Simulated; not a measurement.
# Si20RuC20O4: the cost of one run

Method: DFT PBE, scalar-relativistic, plane waves, PAW.

The COD entry's cell or inner coordinates are ideal or old and differ from later refinements, so a difference from it is no clean test against experiment.

2 further runs of the same task are left out: 2 set aside as unsound or not needed.

## (1) The starting structure

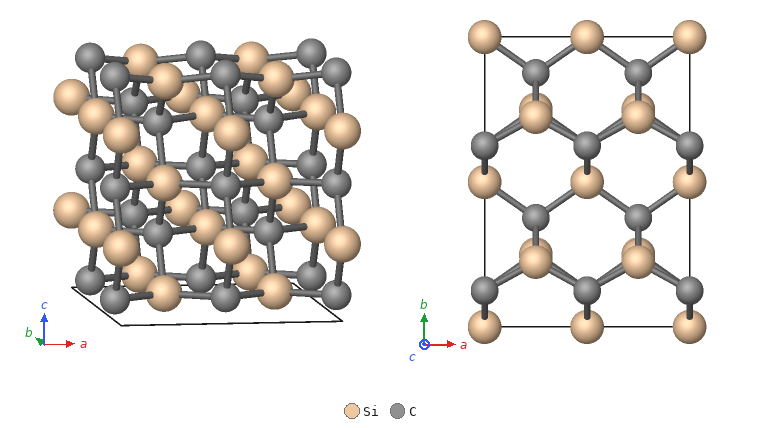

The starting structure, seen from the side (left, normal up) and from above (right) (silicon light orange, carbon grey; 1×1 surface cells, with atoms on the cell's edges repeated; the outline under the slab is one cell, and the vacuum is left out).

Coordinates:

```cif
data_structure
_symmetry_space_group_name_H-M 'Pm'
_symmetry_Int_Tables_number 6
_cell_length_a 4.3797
_cell_length_b 3.0969
_cell_length_c 22.1939
_cell_angle_alpha 90.000
_cell_angle_beta 90.000
_cell_angle_gamma 90.000
_cell_volume 301.03
loop_
_atom_site_label
_atom_site_type_symbol
_atom_site_symmetry_multiplicity
_atom_site_Wyckoff_symbol
_atom_site_fract_x
_atom_site_fract_y
_atom_site_fract_z
_atom_site_occupancy
Si1 Si 1 b 0.50000 0.50000 0.36046 1
C1 C 1 a 0.25000 0.00000 0.36046 1
Si2 Si 1 a 0.00000 0.00000 0.43023 1
C2 C 1 b 0.75000 0.50000 0.43023 1
Si3 Si 1 b 0.49148 0.50000 0.49915 1
C3 C 1 a 0.24382 0.00000 0.50055 1
Si4 Si 1 a 0.99650 0.00000 0.57226 1
C4 C 1 b 0.75170 0.50000 0.57013 1
Si5 Si 1 b 0.44568 0.50000 0.62810 1
C5 C 1 a 0.25198 0.00000 0.63952 1
```

Planes are indexed in the bulk's conventional cell (F-43m (No. 216)), a = 4.380 Å, b = 4.380 Å, c = 4.380 Å, α = 90.00°, β = 90.00°, γ = 90.00°.

This (110) slab, 6.2 Å thick as cut, with 16 Å of vacuum, in a 2×2 surface cell; its outer planes are SiC (top) and SiC (bottom), was relaxed beforehand with its lower half held: -17720.6728 eV, work function 5.15 eV (top face), 5.00 eV (bottom face), dipole along +c -0.045 e·Å per cell.

## (2) RuO4, donor, over a hollow (nearest C) site

input.yaml

```yaml
crystal:
  lattice:
    - [6.1938710141, 0.0, 0.0]
    - [0.0, 8.7594563917, 0.0]
    - [0.0, 0.0, 26.4738710141]
  atoms:
    - { symbol: Si, position: [0.25, 0.75, 0.3021847465] }
    - { symbol: Si, position: [0.25, 0.25, 0.3021847465] }
    - { symbol: Si, position: [0.75, 0.75, 0.3021847465] }
    - { symbol: Si, position: [0.75, 0.25, 0.3021847465] }
    - { symbol: C, position: [0.5, 0.125, 0.3021847465] }
    - { symbol: C, position: [0.5, 0.625, 0.3021847465] }
    - { symbol: C, position: [0.0, 0.125, 0.3021847465] }
    - { symbol: C, position: [0.0, 0.625, 0.3021847465] }
    - { symbol: Si, position: [0.5, 0.5, 0.3606751634] }
    - { symbol: Si, position: [0.5, 0.0, 0.3606751634] }
    - { symbol: Si, position: [0.0, 0.5, 0.3606751634] }
    - { symbol: Si, position: [0.0, 0.0, 0.3606751634] }
    - { symbol: C, position: [0.75, 0.875, 0.3606751634] }
    - { symbol: C, position: [0.75, 0.375, 0.3606751634] }
    - { symbol: C, position: [0.25, 0.875, 0.3606751634] }
    - { symbol: C, position: [0.25, 0.375, 0.3606751634] }
    - { symbol: Si, position: [0.75, 0.2457415704, 0.4184569447] }
    - { symbol: Si, position: [0.75, 0.7457415704, 0.4184569447] }
    - { symbol: Si, position: [0.25, 0.2457415704, 0.4184569447] }
    - { symbol: Si, position: [0.25, 0.7457415704, 0.4184569447] }
    - { symbol: C, position: [0.0, 0.6219099806, 0.4196227186] }
    - { symbol: C, position: [0.0, 0.1219099806, 0.4196227186] }
    - { symbol: C, position: [0.5, 0.6219099806, 0.4196227186] }
    - { symbol: C, position: [0.5, 0.1219099806, 0.4196227186] }
    - { symbol: Si, position: [0.0, -0.0017498135, 0.4797439817] }
    - { symbol: Si, position: [0.0, 0.4982501865, 0.4797439817] }
    - { symbol: Si, position: [0.5, -0.0017498135, 0.4797439817] }
    - { symbol: Si, position: [0.5, 0.4982501865, 0.4797439817] }
    - { symbol: C, position: [0.25, 0.3758501016, 0.4779584774] }
    - { symbol: C, position: [0.25, 0.8758501016, 0.4779584774] }
    - { symbol: C, position: [0.75, 0.3758501016, 0.4779584774] }
    - { symbol: C, position: [0.75, 0.8758501016, 0.4779584774] }
    - { symbol: Si, position: [0.25, 0.7228397396, 0.5265564945] }
    - { symbol: Si, position: [0.25, 0.2228397396, 0.5265564945] }
    - { symbol: Si, position: [0.75, 0.7228397396, 0.5265564945] }
    - { symbol: Si, position: [0.75, 0.2228397396, 0.5265564945] }
    - { symbol: C, position: [0.5, 0.1259884285, 0.5361302734] }
    - { symbol: C, position: [0.5, 0.6259884285, 0.5361302734] }
    - { symbol: C, position: [0.0, 0.1259884285, 0.5361302734] }
    - { symbol: C, position: [0.0, 0.6259884285, 0.5361302734] }
    - { symbol: Ru, position: [0.25, 0.4916055322, 0.645294513] }
    - { symbol: O, position: [0.25, 0.4916055322, 0.5807025235] }
    - { symbol: O, position: [0.1058739399, 0.338339251, 0.6668251762] }
    - { symbol: O, position: [0.1343638787, 0.6564919837, 0.6668251762] }
    - { symbol: O, position: [0.509767512, 0.4799745857, 0.6668251762] }
basis:
  ecutwfc: 420
kpoints:
  mp_grid: { grid: [3, 2, 1] }
hamiltonian:
  xc: pbe
scf:
  occupations: { method: gaussian, width: 0.05 }
output:
  forces: true
  eigenvalues: true
  write_density: true
  write_potential: true
  elf: true
  volumetric_format: npy
relax:
  adjacent_minimum: "off"
  f_tol: 0.04
  max_steps: 100
  constraints: [{ sites: [0, 1, 2, 3, 4, 5, 6, 7, 8, 9, 10, 11, 12, 13, 14, 15] }]
efield:
  axis: 3
  dipole_correction: true
  ramp_width: 0.04
```

On the command line:

```
> dft run input.yaml --threads 4 --pin off --max-ram 12288MiB --backend cpu --events-out ev --progress --plain --runs-dir out
```

Q: Estimate wall time and peak memory on 4 threads of Intel Xeon Platinum 8375C at 2.90GHz (Ice Lake), shared host.

About 14 min, with a peak of 3.4 GiB.
